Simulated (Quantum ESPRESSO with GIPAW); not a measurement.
# KY₃F₁₀: ⁸⁹Y shift tensor and powder pattern

KY₃F₁₀ (space group Fm3̄m, No. 225). GIPAW with LDA, as programmed for Quantum ESPRESSO, gave the shielding tensors, after the atoms had been relaxed with PBEsol in the given cell. The plot shows what the Y site would give in a powder that doesn't spin, from the shielding tensor alone; couplings to other nuclei are left out, and 0.38 ppm of broadening is added. No reference line is used, so all values count from the isotropic shift.

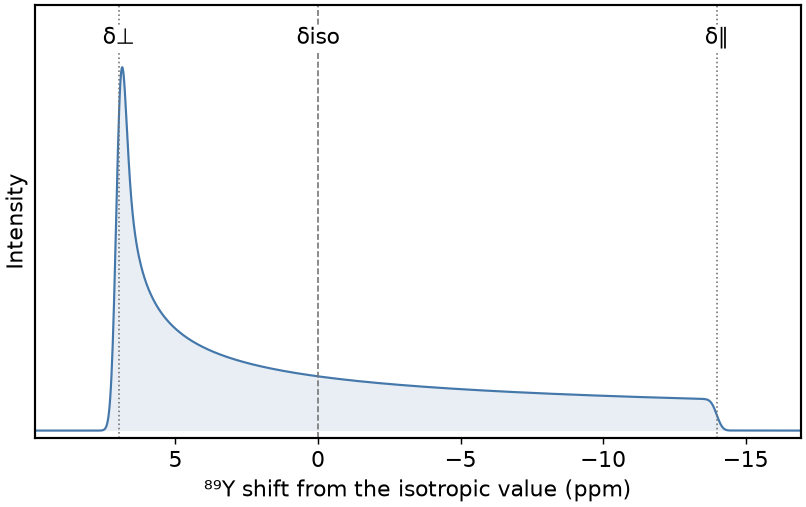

Each Y atom has eight F at 2.20 to 2.35 Å. Two of the three principal shifts coincide, so the pattern has one high edge at δ⊥ = 7.0 ppm, where the field lies across the unique axis, and runs out at δ∥ = −14.0 ppm, where it lies along it. Far more crystallites have the axis across the field than along it, which is why the edge at δ⊥ is the high one. The span is 21.0 ppm. Fast spinning at the magic angle would gather all this into one line at zero, the mean of the three.

Values given without a source come from calculations.

Run time: 26 min on 4 MPI ranks of Arm Neoverse V1, shared host (Quantum ESPRESSO's gipaw.x, NMR shieldings, LDA, KY3F10, 28 atoms, k-mesh 2×2×2, cutoff 55 Ry). The earlier runs whose files it reads are not counted.

[This study's Quantum ESPRESSO runs used a patched development version (8.0dev).]
